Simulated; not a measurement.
## CuH2O2 (Spertiniite): parallel and opposed starts

Does CuH2O2 (Spertiniite) prefer parallel or opposed moments?

Main program and level: unnamed code; PBE with U = 6 eV on Cu d; plane-wave spin-polarised DFT, collinear, PAW, self-consistent single point; PAW set soft_1.

### 1. Starting point

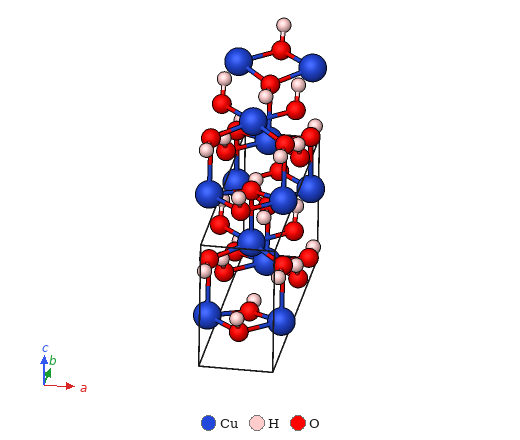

The starting structure, seen slightly off an axis (copper blue, hydrogen pink, oxygen red). 1×1×2 cells are drawn. This picture shows the conventional cell, with its axes. Some periodic images of atoms are drawn too.

### 2. Start 1: ferro ++

The density is converged from the given moments; the state reached depends on that start.

All moments start parallel, the simplest order.

Contents of input.yaml:

```yaml
crystal:
  lattice:
    - [1.47355, -5.2965, 0.0]
    - [1.47355, 5.2965, 0.0]
    - [0.0, 0.0, 5.2564]
  atoms:
    - { symbol: Cu, position: [0.818, 0.182, 0.25], spin: 1.0 }
    - { symbol: Cu, position: [0.182, 0.818, 0.75], spin: 1.0 }
    - { symbol: H, position: [0.4942, 0.5058, 0.4118] }
    - { symbol: H, position: [0.5058, 0.4942, 0.9118] }
    - { symbol: H, position: [0.0999, 0.9001, 0.1914] }
    - { symbol: H, position: [0.9001, 0.0999, 0.6914] }
    - { symbol: O, position: [0.4417, 0.5583, 0.2534] }
    - { symbol: O, position: [0.5583, 0.4417, 0.7534] }
    - { symbol: O, position: [0.2006, 0.7994, 0.1967] }
    - { symbol: O, position: [0.7994, 0.2006, 0.6967] }
magnetization:
  spin_polarized: true
kpoints:
  mp_grid: { grid: [8, 8, 4] }
hamiltonian:
  xc: pbe
  hubbard:
    sites: [{ species: Cu, l: d, u_eff: 6.0 }]
    projectors: ortho-atomic
  pseudopotentials: { kind: paw, paw: { folder: soft_1 } }
scf:
  occupations: { method: fermi_dirac, width: 0.05 }
checkpoint:
  write: ground.run
  compress: false
  write_wavefunctions: false
  write_every: 100000
```

Run with:

```
$ dft run input.yaml --threads 8 --pin off --max-ram 15360MiB --backend cpu --events-out ev --progress --plain --runs-dir out
```

Numbers of over 12 decimals in the logs are rounded to 6 here.

Log:

```text
Engine: dft, aarch64-unknown-linux-gnu
Pseudopotentials: kind: paw
Pseudopotential: Cu, paw, valence charge 19, recommended cutoff 420 eV (normal), soft_1/Cu.paw
Pseudopotential: H, paw, valence charge 1, recommended cutoff 420 eV (normal), soft_1/H.paw
Pseudopotential: O, paw, valence charge 6, recommended cutoff 420 eV (normal), soft_1/O.paw
Functional definition: PBE
  parameter kappa = 0.804
  parameter beta = 0.066725
  exchange = pbe_x(kappa = kappa, mu = beta*pi^2/3)
  correlation = pbe_c(beta = beta)
Crystal: 10 atoms, lattice volume = 82.049 Å³
Basis set: ecut = 420 eV, 1605 PW (Γ)
Bands: 44, of which v1, the nominal top of the filled ones, is band 33 counted from 1 (32 counted from 0)
Symmetry: 4 space group operations
Space group: Cmc21 (ITA 36), of the structure as read, at distance tolerance 4.3e-5 Å
Magnetic group: BNS 36.172 (UNI 270), of the structure as read, at distance tolerance 4.3e-5 Å
k-points: 63 of 256 (time reversal used)
Non-local potential: Cu, projectors of the file, l = 0: 3, l = 1: 2, l = 2: 3, l = 3: 1
Non-local potential: H, projectors of the file, l = 0: 2, l = 1: 1
Non-local potential: O, projectors of the file, l = 0: 2, l = 1: 2, l = 2: 1
PAW form: soft (Blöchl's): semilocal exchange-correlation on the pseudo side does not see the compensation charge
PAW one-centre angular grid: Cu, 590 points (default); XC on 64 Gauss nodes
PAW one-centre angular grid: H, 110 points (default); XC on 64 Gauss nodes
PAW one-centre angular grid: O, 110 points (default); XC on 64 Gauss nodes
Initial density: superposition of atomic densities (chi_scale 0.1, normalization cell, long waves kept (reshape's long-wave potential 0.25 eV rms))
Starting moments: Σ|m| = 2 μB on 2 of 10 sites
Initial wavefunctions: pseudopotential atomic-orbital guess
Functional: x = pbe(κ = 0.804, μ = 0.219515), c = pbe(β = 0.066725)
SCF iter   1: F=—  HF=-15582.156285 eV  |F-HF|=—  |Δ(HF+E_count)|=         —  Δρ=1.63e-1 (↑3.45e-2 ↓1.63e-1)  dr2=2.29e1  dr2_m=4.30e0  M=0.327 μB ∫|m|=0.362 μB  β_m=0.30  ethr=3.10e-3  ⟨swp⟩=5.6  Hψ=19949  notcnv=0  defer=7
preconditioner: auto → Kerker (q_TF=auto, 2.631 Å⁻¹)  [metal: Δε(μ)=0.002 eV  Ē_g=16.327 eV  σ=0.050 eV  W_gap=0.01  n_scr=24 (ndim 8)  ℏωp=29.0 eV  f_vac=0.002  D(μ)=3.92/eV (n_scr^D=36)]
spin=Collinear: Kerker preconditioning applied to the charge; magnetization (m = ρ↑ − ρ↓) channel mixes plain (no charge-response kernel on spin).
SCF iter   2: F=—  HF=-15578.628334 eV  |F-HF|=—  |Δ(HF+E_count)|=    3.53e0  Δρ=7.36e-2 (↑3.50e-2 ↓7.36e-2)  dr2=5.28e0  dr2_m=1.62e0  M=0.461 μB ∫|m|=0.501 μB  β_m=0.30  ethr=3.10e-3  ⟨swp⟩=2.1  Hψ=11670  notcnv=0  defer=446
SCF iter   3: F=—  HF=-15577.974459 eV  |F-HF|=—  |Δ(HF+E_count)|=   6.54e-1  Δρ=3.66e-2 (↑3.38e-2 ↓3.66e-2)  dr2=2.19e0  dr2_m=6.52e-1  M=0.550 μB ∫|m|=0.591 μB  β_m=0.30  ethr=3.10e-3  ⟨swp⟩=2.4  Hψ=8365  notcnv=0  defer=442
SCF iter   4: F=—  HF=-15577.892154 eV  |F-HF|=—  |Δ(HF+E_count)|=   8.23e-2  Δρ=2.61e-2 (↑2.61e-2 ↓1.38e-2)  dr2=7.08e-1  dr2_m=1.61e-1  M=0.791 μB ∫|m|=0.830 μB  β_m=0.30  ethr=3.10e-3  ⟨swp⟩=2.1  Hψ=8489  notcnv=0  defer=439
SCF iter   5: F=—  HF=-15578.164863 eV  |F-HF|=—  |Δ(HF+E_count)|=   2.73e-1  Δρ=1.91e-2 (↑1.47e-2 ↓1.91e-2)  dr2=3.94e-1  dr2_m=7.52e-2  M=1.204 μB ∫|m|=1.244 μB  β_m=1.00  ethr=1.07e-3  ⟨swp⟩=2.0  Hψ=9576  notcnv=0  defer=499
SCF iter   6: F=—  HF=-15578.127678 eV  |F-HF|=—  |Δ(HF+E_count)|=   3.72e-2  Δρ=1.27e-2 (↑1.27e-2 ↓6.66e-3)  dr2=5.04e-2  dr2_m=4.86e-2  M=1.489 μB ∫|m|=1.548 μB  β_m=1.00  ethr=5.97e-4  ⟨swp⟩=2.3  Hψ=8144  notcnv=0  defer=502
SCF iter   7: F=—  HF=-15578.323248 eV  |F-HF|=—  |Δ(HF+E_count)|=   1.96e-1  Δρ=1.02e-2 (↑1.02e-2 ↓9.00e-3)  dr2=2.89e-2  dr2_m=6.22e-2  M=1.757 μB ∫|m|=1.831 μB  β_m=1.00  ethr=7.64e-5  ⟨swp⟩=2.1  Hψ=10061  notcnv=0  defer=478
SCF iter   8: F=—  HF=-15578.475186 eV  |F-HF|=—  |Δ(HF+E_count)|=   1.52e-1  Δρ=6.44e-3 (↑6.44e-3 ↓5.48e-3)  dr2=1.34e-2  dr2_m=2.20e-2  M=1.929 μB ∫|m|=2.014 μB  β_m=1.00  ethr=4.37e-5  ⟨swp⟩=2.3  Hψ=10003  notcnv=0  defer=478
SCF iter   9: F=—  HF=-15578.588348 eV  |F-HF|=—  |Δ(HF+E_count)|=   1.13e-1  Δρ=5.60e-3 (↑2.32e-3 ↓5.60e-3)  dr2=1.14e-2  dr2_m=8.00e-3  M=1.990 μB ∫|m|=2.087 μB  β_m=1.00  ethr=2.03e-5  ⟨swp⟩=2.1  Hψ=10128  notcnv=0  defer=471
SCF iter  10: F=—  HF=-15578.709570 eV  |F-HF|=—  |Δ(HF+E_count)|=   1.21e-1  Δρ=7.18e-3 (↑1.45e-3 ↓7.18e-3)  dr2=4.21e-2  dr2_m=6.77e-3  M=1.999 μB ∫|m|=2.105 μB  β_m=0.30  ethr=1.72e-5  ⟨swp⟩=2.0  Hψ=7293  notcnv=0  defer=467
[...]
spin-set hold released at iteration 10 (site moments contracting): the magnetisation degrees of freedom join the quasi-Newton model from the next iteration; the mixer history was flushed
[...]
SCF iter  12: F=—  HF=-15578.929396 eV  |F-HF|=—  |Δ(HF+E_count)|=   1.28e-1  Δρ=5.87e-3 (↑1.40e-3 ↓5.87e-3)  dr2=3.68e-2  dr2_m=6.80e-3  M=2.000 μB ∫|m|=2.120 μB  β_m=0.67  ethr=1.72e-5  ⟨swp⟩=2.2  Hψ=10695  notcnv=0  defer=491
SCF iter  13: F=—  HF=-15578.926390 eV  |F-HF|=—  |Δ(HF+E_count)|=   3.01e-3  Δρ=4.52e-3 (↑2.55e-3 ↓4.52e-3)  dr2=1.68e-2  dr2_m=1.04e-3  M=2.000 μB ∫|m|=2.116 μB  β_m=0.56  ethr=1.72e-5  ⟨swp⟩=2.2  Hψ=11178  notcnv=0  defer=483
SCF iter  14: F=—  HF=-15578.927436 eV  |F-HF|=—  |Δ(HF+E_count)|=   1.05e-3  Δρ=7.94e-4 (↑7.66e-4 ↓7.94e-4)  dr2=2.60e-3  dr2_m=1.10e-5  M=2.000 μB ∫|m|=2.116 μB  β_m=0.78  ethr=1.72e-5  ⟨swp⟩=2.0  Hψ=10264  notcnv=0  defer=485
SCF iter  15: F=—  HF=-15578.927861 eV  |F-HF|=—  |Δ(HF+E_count)|=   4.25e-4  Δρ=3.99e-4 (↑3.84e-4 ↓3.99e-4)  dr2=7.44e-4  dr2_m=4.04e-6  M=2.000 μB ∫|m|=2.115 μB  β_m=0.83  ethr=3.95e-6  ⟨swp⟩=2.1  Hψ=7015  notcnv=0  defer=485
SCF iter  16: F=—  HF=-15578.927740 eV  |F-HF|=—  |Δ(HF+E_count)|=   1.22e-4  Δρ=1.95e-4 (↑1.29e-4 ↓1.95e-4)  dr2=1.43e-4  dr2_m=2.97e-6  M=2.000 μB ∫|m|=2.115 μB  β_m=0.84  ethr=1.13e-6  ⟨swp⟩=2.0  Hψ=8108  notcnv=0  defer=485
SCF iter  17: F=—  HF=-15578.927738 eV  |F-HF|=—  |Δ(HF+E_count)|=   2.16e-6  Δρ=8.48e-5 (↑7.01e-5 ↓8.48e-5)  dr2=4.74e-5  dr2_m=2.25e-7  M=2.000 μB ∫|m|=2.115 μB  β_m=0.92  ethr=2.17e-7  ⟨swp⟩=1.6  Hψ=5272  notcnv=0  defer=485
SCF iter  18: F=—  HF=-15578.927740 eV  |F-HF|=—  |Δ(HF+E_count)|=   2.30e-6  Δρ=7.82e-5 (↑5.38e-5 ↓7.82e-5)  dr2=1.28e-5  dr2_m=3.51e-7  M=2.000 μB ∫|m|=2.115 μB  β_m=0.76  ethr=7.18e-8  ⟨swp⟩=2.0  Hψ=7817  notcnv=0  defer=485
SCF iter  19: F=—  HF=-15578.927738 eV  |F-HF|=—  |Δ(HF+E_count)|=   2.08e-6  Δρ=2.36e-5 (↑1.40e-5 ↓2.36e-5)  dr2=1.28e-6  dr2_m=5.03e-8  M=2.000 μB ∫|m|=2.115 μB  β_m=0.88  ethr=1.94e-8  ⟨swp⟩=2.1  Hψ=7520  notcnv=0  defer=485
SCF iter  20: F=—  HF=-15578.927738 eV  |F-HF|=—  |Δ(HF+E_count)|=   5.14e-7  Δρ=1.80e-5 (↑5.81e-6 ↓1.80e-5)  dr2=4.49e-7  dr2_m=4.56e-8  M=2.000 μB ∫|m|=2.115 μB  β_m=0.94  ethr=1.94e-9  ⟨swp⟩=2.0  Hψ=7874  notcnv=0  defer=485
SCF iter  21: F=-15578.927738 eV  HF=-15578.927738 eV  |F-HF|=1.53e-9  |Δ(HF+E_count)|=   1.57e-8  Δρ=3.40e-6 (↑2.37e-6 ↓3.40e-6)  dr2=4.46e-8  dr2_m=8.06e-10  M=2.000 μB ∫|m|=2.115 μB  ethr=1.52e-10  ⟨swp⟩=1.5  Hψ=13493  notcnv=0
SCF 1 converged in 21 iterations: F = -15578.927738 eV  dr2 = 4.46e-8
  greatest PAW one-centre occupation: 1.000 electrons in one spin orbital (limit 2), on the Cu atom at site 1 (counted from 0), in its partial waves of l = 0
SCF converged after 21 iterations
Magnetization: 2.0000 μB (34.0000 up, 32.0000 down)
Absolute magnetization: 2.0843 μB (∫|ρ↑−ρ↓|, with the PAW one-centre terms)
Spin contamination: 0.0017 ħ² per cell (⟨S²⟩ above its minimum at these occupations)
Per-site moments (μB) at R_I (Å): [(0.699018, 0.803733), (0.699018, 0.803733), (-0.000110276, 0.413021), (-0.000110276, 0.413021), (0.00481577, 0.440170), (0.00481577, 0.440170), (0.063839, 0.413021), (0.063839, 0.413021), (0.067870, 0.440170), (0.067870, 0.440170)]
Free energy (F): -15578.927738 eV
Harris-Foulkes:  -15578.927738 eV  (|F-HF|=1.53e-9)
Internal energy: -15578.927738 eV  (E = F + TS)
E sigma→0 (E₀):  -15578.927738 eV
Entropy (-TS):   -0.000001 eV (-0.000 meV/atom)
Fermi energy:    6.413621 eV
--- Per-component energies (eV) ---
  E_band       = -1224.036198
  E_kinetic    = 1235.192139
  E_local      = -13994.279331  (includes V_loc(G=0)·N_el)
  E_nonlocal   = 1987.460732
  E_hartree    = 5908.136769
  E_xc         = -454.401390
  E_vxc        = -582.177780  (∫ρ·V_xc dr)
  E_hubbard    = 1.599799  (on-site DFT+U / exact-exchange correction)
  E_vhub       = -52.690404  (the Hubbard potential's part of the band-sum identity)
  E_paw        = -4271.085123  (= ΣΔE_a)
  E_vpaw       = -1633.820536  (= ΣTr[D̂ρ^β])
  E_aug_tail   = 0.001825  (compensation charges beyond the density's cutoff)
  E_ewald      = -5991.553156
  E_smearing   = -0.000001  (= −TS)
  E_closure    = 0.000000  (closes the sum)
  Σ components = -15578.927738   (vs F -15578.927738, Δ=0.00e0)
Occupation matrices written to <dir>
```

Elapsed: 10 s, on 8 threads of Arm Neoverse V2, shared host; peak memory 0.69 GiB; 71 s of CPU time.

Site moment by atom:

| atom | site moment (μB) |
| --- | --- |
| Cu1 | 0.699 |
| Cu2 | 0.699 |
| H3 | 0.000 |
| H4 | 0.000 |
| H5 | 0.005 |
| H6 | 0.005 |
| O7 | 0.064 |
| O8 | 0.064 |
| O9 | 0.068 |
| O10 | 0.068 |

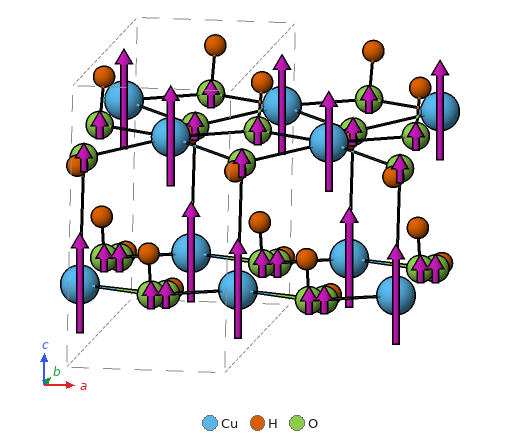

Site moment as arrows, the longest 0.699 μB. Up and down stand for the sign. Arrows give size and sign along the axis of quantisation, drawn up and down the page. Each arrow also spans its atom, so small moments look longer than they are. 2×1×1 conventional cells are drawn. Some periodic images of atoms are drawn too.

The run ends ferromagnetic, with moments up to 0.699 μB.

### 3. Run 2 (antiferro +−)

Opposed moments come next; the k mesh has the same density, so that energies compare.

To compare like with like, the orbital state of the lowest run so far is carried over.

Changes to input.yaml since step 2:

```diff
@@ -7,3 +7,3 @@
     - { symbol: Cu, position: [0.818, 0.182, 0.25], spin: 1.0 }
-    - { symbol: Cu, position: [0.182, 0.818, 0.75], spin: 1.0 }
+    - { symbol: Cu, position: [0.182, 0.818, 0.75], spin: -1.0 }
     - { symbol: H, position: [0.4942, 0.5058, 0.4118] }
@@ -23,3 +23,34 @@
   hubbard:
-    sites: [{ species: Cu, l: d, u_eff: 6.0 }]
+    occupation_matrices:
+      a0_more:
+        matrix:
+          - [0.9916, 0.0, 0.0013, 0.0012, 0.0]
+          - [0.0, 0.9978, 0.0, 0.0, -0.0005]
+          - [0.0013, 0.0, 0.9977, -0.0002, 0.0]
+          - [0.0012, 0.0, -0.0002, 0.9969, 0.0]
+          - [0.0, -0.0005, 0.0, 0.0, 0.9937]
+      a0_less:
+        matrix:
+          - [0.9905, 0.0, 0.0015, 0.0015, 0.0]
+          - [0.0, 0.9885, 0.0, 0.0, -0.0775]
+          - [0.0015, 0.0, 0.9977, -0.0003, 0.0]
+          - [0.0015, 0.0, -0.0003, 0.9969, 0.0]
+          - [0.0, -0.0775, 0.0, 0.0, 0.3628]
+      a1_more:
+        matrix:
+          - [0.9916, 0.0, -0.0013, 0.0012, 0.0]
+          - [0.0, 0.9978, 0.0, 0.0, 0.0005]
+          - [-0.0013, 0.0, 0.9977, 0.0002, 0.0]
+          - [0.0012, 0.0, 0.0002, 0.9969, 0.0]
+          - [0.0, 0.0005, 0.0, 0.0, 0.9937]
+      a1_less:
+        matrix:
+          - [0.9905, 0.0, -0.0015, 0.0015, 0.0]
+          - [0.0, 0.9885, 0.0, 0.0, 0.0775]
+          - [-0.0015, 0.0, 0.9977, 0.0003, 0.0]
+          - [0.0015, 0.0, 0.0003, 0.9969, 0.0]
+          - [0.0, 0.0775, 0.0, 0.0, 0.3628]
+    sites:
+      - { site: 0, l: d, u_eff: 6.0, starting_ns: [{ spin: up, occupation_matrix: a0_more }, { spin: down, occupation_matrix: a0_less }] }
+      - { site: 1, l: d, u_eff: 6.0, starting_ns: [{ spin: up, occupation_matrix: a1_less }, { spin: down, occupation_matrix: a1_more }] }
     projectors: ortho-atomic
@@ -28,2 +59,3 @@
   occupations: { method: fermi_dirac, width: 0.05 }
+  lower_state_search: "off"
 checkpoint:
```

Log:

```text
[...]
Crystal: 10 atoms, lattice volume = 82.049 Å³
Basis set: ecut = 420 eV, 1605 PW (Γ)
Bands: 44, of which v1, the nominal top of the filled ones, is band 33 counted from 1 (32 counted from 0)
Symmetry: 2 space group operations
[...]
k-points: 78 of 256 (time reversal used)
[...]
Starting moments: Σ|m| = 2 μB on 2 of 10 sites
Starting magnetic order: altermagnet, d-wave, planar spin-momentum locking; spin-degenerate planes through Γ normal to [0 0 1], [1 -1 0] of the run's lattice
[...]
SCF iter   1: F=—  HF=-15580.787827 eV  |F-HF|=—  |Δ(HF+E_count)|=         —  Δρ=9.21e-2 (↑9.21e-2 ↓9.21e-2)  dr2=1.54e1  dr2_m=2.27e0  M=-0.000 μB ∫|m|=1.314 μB  β_m=0.30  ethr=3.10e-3  ⟨swp⟩=5.6  Hψ=24712  notcnv=0  defer=39
[...]
SCF iter   2: F=—  HF=-15578.897808 eV  |F-HF|=—  |Δ(HF+E_count)|=    1.89e0  Δρ=3.78e-2 (↑3.78e-2 ↓3.78e-2)  dr2=3.19e0  dr2_m=3.47e-1  M=-0.000 μB ∫|m|=2.041 μB  β_m=0.30  ethr=3.10e-3  ⟨swp⟩=2.2  Hψ=14166  notcnv=0  defer=544
[...]
spin=Collinear: Resta preconditioning applied to the charge; magnetization (m = ρ↑ − ρ↓) channel mixes plain (no charge-response kernel on spin).
SCF iter   3: F=—  HF=-15578.680582 eV  |F-HF|=—  |Δ(HF+E_count)|=   2.17e-1  Δρ=2.57e-2 (↑2.57e-2 ↓2.57e-2)  dr2=1.56e0  dr2_m=1.79e-1  M=-0.000 μB ∫|m|=2.047 μB  β_m=0.30  ethr=3.10e-3  ⟨swp⟩=3.0  Hψ=12564  notcnv=0  defer=540
[...]
SCF iter  16: F=-15578.926502 eV  HF=-15578.926502 eV  |F-HF|=5.11e-9  |Δ(HF+E_count)|=   2.94e-9  Δρ=1.92e-6 (↑1.92e-6 ↓1.80e-6)  dr2=7.39e-9  dr2_m=1.64e-10  M=0.000 μB ∫|m|=2.111 μB  ethr=4.18e-11  ⟨swp⟩=1.0  Hψ=17050  notcnv=0
SCF 1 converged in 16 iterations: F = -15578.926502 eV  dr2 = 7.39e-9
[...]
SCF converged after 16 iterations
an eigenvalue changed by more than its tolerance at an iteration that met the thresholds in force, so the SCF went on 1 time: the last check found none over its tolerance
Magnetization: 0.0000 μB (33.0000 up, 33.0000 down)
Absolute magnetization: 2.0798 μB (∫|ρ↑−ρ↓|, with the PAW one-centre terms)
[...]
Per-site moments (μB) at R_I (Å): [(0.698735, 0.803733), (-0.698734, 0.803733), (-5.773040341900821e-5, 0.413021), (5.772384416687025e-5, 0.413021), (0.00477881, 0.440170), (-0.00477882, 0.440170), (0.061876, 0.413021), (-0.061877, 0.413021), (0.069799, 0.440170), (-0.069799, 0.440170)]
Free energy (F): -15578.926502 eV
[...]
Internal energy: -15578.926501 eV  (E = F + TS)
E sigma→0 (E₀):  -15578.926502 eV
Entropy (-TS):   -0.000000 eV (-0.000 meV/atom)
Fermi energy:    6.414935 eV
[...]
--- Specified on-site occupations, and those of the state reported ---
  electrons in the specified blocks: 18.6282 specified, 18.6291 found
  site 0 (l=d) ↓: largest change of an orbital's occupation 0.0006; electrons 4.3364 specified, 4.3368 found; spectral distance 0.0008
  site 1 (l=d) ↑: largest change of an orbital's occupation 0.0006; electrons 4.3364 specified, 4.3368 found; spectral distance 0.0008
[...]
Occupation matrices written to <dir>
```

Wall time 11 s (8 threads); peak memory 0.77 GiB.

Site moment by atom:

| atom | site moment (μB) |
| --- | --- |
| Cu1 | 0.699 |
| Cu2 | -0.699 |
| H3 | 0.000 |
| H4 | 0.000 |
| H5 | 0.005 |
| H6 | -0.005 |
| O7 | 0.062 |
| O8 | -0.062 |
| O9 | 0.070 |
| O10 | -0.070 |

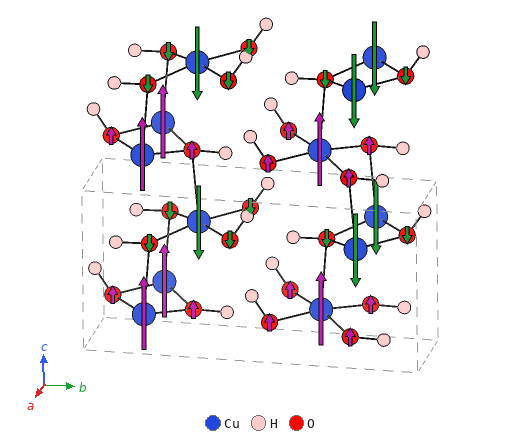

Site moment as arrows, the longest 0.699 μB. Up and down stand for the sign. Arrows give size and sign along the axis of quantisation, drawn up and down the page. Each arrow also spans its atom, so small moments look longer than they are. The two directions have two colours. 1×1×2 conventional cells are drawn. Some periodic images of atoms are drawn too.

The run ends antiferromagnetic, with moments up to 0.699 μB, 0.124 meV an atom above the first run in free energy.

### 4. Energies of the orders

Lowest of the starts tried; no proof of the ground state. Ranking, by row:

```csv
typed order,final state,order kept,energy over the lowest (meV an atom),energy (meV a magnetic atom),largest moment (μB),net moment (μB a cell),atoms
ferro ++,ferromagnetic,yes,0,0,0.699,2,10
antiferro +-,antiferromagnetic,yes,0.124,0.618,0.699,0,10
```

### 5. Summary of results

- lowest state found: ferromagnetic (typed ferro ++)
- largest site moment in that state: 0.699 μB
- net moment a cell in that state: 2 μB
- next state: antiferromagnetic, 0.618 meV a magnetic atom higher

In words: Of the runs that finished, the ferromagnetic state from the start «ferro ++» lies lowest, with moments up to 0.699 μB, 0.62 meV a magnetic atom below the next, an antiferromagnetic state. The two lowest states lie so close that the mesh, the functional or spin–orbit coupling could swap them. The moments on Cu change by no more than 1 % between the orders, so they keep their size.

What this leaves open: Only 2 distinct collinear end states were compared; further patterns, canted and longer-period orders are not in the ranking. The cell is a database entry; whether it is the phase that this substance takes at low temperature was not checked, so the results belong to this structure alone.

[Logs and program files are shortened in this print: banners, set-up blocks, solver, clock and traceback lines can be left out without a mark of their own.]

[Logs are printed without paths, hosts, clocks, repeated set-up lines and the standing remarks that a program may print on its own settings, such as how far it seeks lower states.]

[Hosts, paths, dates, database ids (printed as entryN), source tags and the programs' standing remarks are cut or masked in the printed files.]

[Where a cell is said to come from a database of computed structures, the database is the Materials Project.]
